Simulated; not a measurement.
System: BaWO₄, space group I4_1/a, 12 atoms in the primitive cell.

```cif
data_structure
_symmetry_space_group_name_H-M 'P 1'
_symmetry_Int_Tables_number 1
_cell_length_a 7.5249
_cell_length_b 7.5249
_cell_length_c 7.5249
_cell_angle_alpha 135.762
_cell_angle_beta 135.762
_cell_angle_gamma 64.349
_cell_volume 204.53
loop_
_atom_site_label
_atom_site_type_symbol
_atom_site_fract_x
_atom_site_fract_y
_atom_site_fract_z
_atom_site_occupancy
W1 W 0.00000 0.00000 0.00000 1
W2 W 0.75000 0.25000 0.50000 1
Ba1 Ba 0.50000 0.50000 0.00000 1
Ba2 Ba 0.25000 0.75000 0.50000 1
O1 O 0.59786 0.20311 0.14376 1
O2 O 0.79689 0.94065 0.39475 1
O3 O 0.95311 0.30935 0.10525 1
O4 O 0.20410 0.84786 0.89475 1
O5 O 0.54590 0.40214 0.60525 1
O6 O 0.05935 0.45410 0.85624 1
O7 O 0.69065 0.79590 0.64376 1
O8 O 0.15214 0.04689 0.35624 1
```

Computed with an electronic-structure code: LDA, built-in PAW, no spin polarisation, no spin-orbit coupling, 7×7×7 k mesh, 420 eV cutoff.

Predict the main features of the band structure and density of states. The path is Γ–X–Y–Σ–Γ–Z–Σ1–N–P–Y1–Z|X–P.

The material is gapped. The gap along this path is 4.61 eV, from the valence-band top at Γ to the conduction-band bottom at Z; the smallest direct gap, at Γ, is only slightly larger at 4.64 eV. At Γ the lowest conduction band lies only 0.03 eV higher. At Σ the top valence band lies only 0.09 eV lower. Two bands meet at the valence-band top at Γ: it is doubly degenerate (spin aside). The top valence band spans 0.3 eV and the lowest conduction band 0.3 eV. The direct gaps are 5.04 eV at X, 5.00 eV at Σ1 and 5.03 eV at P.

Spin-orbit coupling is left out, which matters for W. The PAW data sets were made with another functional. LDA, GGA and most meta-GGA functionals understate gaps. The cell is at −6 GPa in this functional. The cell is a database's computed one. In reduced coordinates of the cell that was run, X is (0.5, −0.5, 0), Y is (0.5, −0.5, 0.099), Σ is (0.299, −0.299, 0.299), Z is (0.5, 0.5, −0.5), Σ1 is (0.701, 0.299, −0.299), N is (0.5, 0, 0), P is (0.75, −0.25, −0.25) and Y1 is (0.901, 0.099, −0.5).

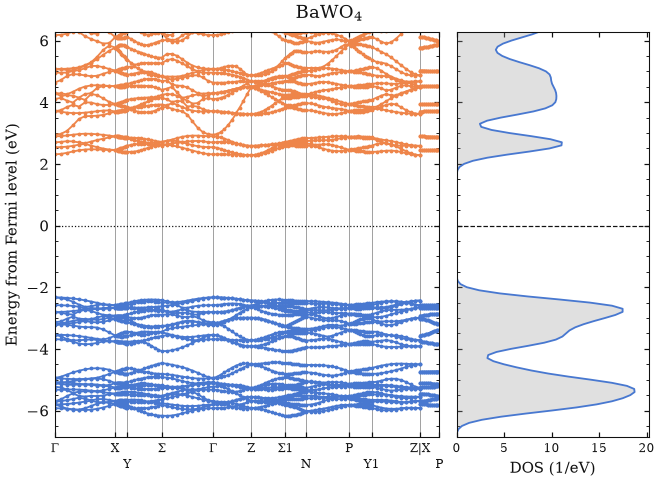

Band structure and density of states. Energies are counted from the Fermi level. The DOS curve is built from the levels of the k mesh with Gaussians 0.55 eV wide, which also blur the band edges; ripples of that width can come from the mesh.

Time and hardware: the LDA band structure behind this (12 atoms in its input) took 14 s on 4 threads of AMD EPYC 9R45 (Zen 5), with a peak memory of 1.5 GiB. Launch command: `dft run input.yaml --threads 4 --pin off --max-ram 11264MiB --backend cpu --events-out ev --progress --plain --runs-dir out`. The host was shared, so the time is rough. The program was a development build.
